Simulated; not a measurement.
# Run report: CH3ClMg, single-point calculation

The run: single-point calculation of CH3ClMg. Method and program: RKS BLYP-D4/def2-TZVPP.

The geometry comes from this level: PBE0-D4/def2-TZVP.

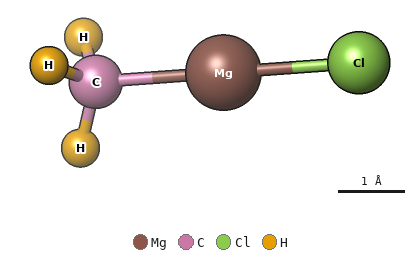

Figure 1. The structure (ball-and-stick view, seen at a tilt). Sticks mark near contacts. Bond lengths as drawn: Cl–Mg 2.19 Å, C–H 1.09 Å and C–Mg 2.07 Å.

**Input file**
```yaml
crystal:
  periodic: [false, false, false]
  atoms:
    - {symbol: Mg, position_ang: [-0.074605, -1.454600, 0.279194]}
    - {symbol: C, position_ang: [-0.128553, -0.993063, 2.293249]}
    - {symbol: Cl, position_ang: [-0.017542, -1.950379, -1.856372]}
    - {symbol: H, position_ang: [-0.003971, -1.887901, 2.909774]}
    - {symbol: H, position_ang: [0.667397, -0.293730, 2.564678]}
    - {symbol: H, position_ang: [-1.080340, -0.531947, 2.572112]}
basis:
  gaussian: {orbitals: def2-TZVPP}
hamiltonian: {xc: {name: BLYP}, dispersion: d4}
```

Run on 4 threads of Intel Xeon @ 2.50GHz, 180 GiB of memory available, shared host.

Launched with:
```bash
dft run in.yaml --threads 4 --pin off --events-out ev --progress --plain --max-ram 9574MiB
```

**What the program printed**
```
Functional definition: BLYP
  name "BLYP"
  cite "Becke, Phys. Rev. A 38, 3098 (1988) doi:10.1103/PhysRevA.38.3098"
  cite "Lee, Yang & Parr, Phys. Rev. B 37, 785 (1988) doi:10.1103/PhysRevB.37.785"
  parameter beta = 0.0042
  parameter a = 0.04918
  parameter b = 0.132
  parameter c = 0.2533
  parameter d = 0.349
  exchange = b88_x(beta = beta)
  correlation = lyp_c(a = a, b = b, c = c, d = d)
939 factors; their error is unknown
mean field evaluation 1: about -19042.1311 eV, gradient 7.4e1 eV
mean field evaluation 2: about -19007.6061 eV, gradient 1.1e2 eV
mean field evaluation 4: about -19054.9708 eV, gradient 1.2e1 eV
mean field evaluation 8: about -19055.3060 eV, gradient 2.3e-1 eV
mean field evaluation 16: about -19055.2856 eV, gradient 7.5e-5 eV
mean field -19055.28555969 eV, -700.2688281822 hartree, gradient 7.5e-5 eV, S^2 0.000000; 0 other end points of the search recorded, 0 dependent functions left out
reference -19055.28590038 eV, -700.2688407025 hartree; 19, 19 occupied and 128, 128 virtual orbitals, 939 factors
Total energy: -19055.44547141 eV, -700.2747048295 hartree
```

**Results in brief**

```json
{"quantity": "outcome", "value": "converged"}
{"quantity": "total energy", "value": "−19055.4455 eV"}
{"quantity": "mean-field energy", "value": "−19055.2859 eV"}
{"quantity": "dispersion energy", "value": "−0.1596 eV"}
{"quantity": "SCF solution under orbital rotations", "value": "stable"}
{"quantity": "wall time", "value": "1.5 s (CPU time 4.6 s)"}
{"quantity": "peak memory", "value": "0.56 GiB"}
```
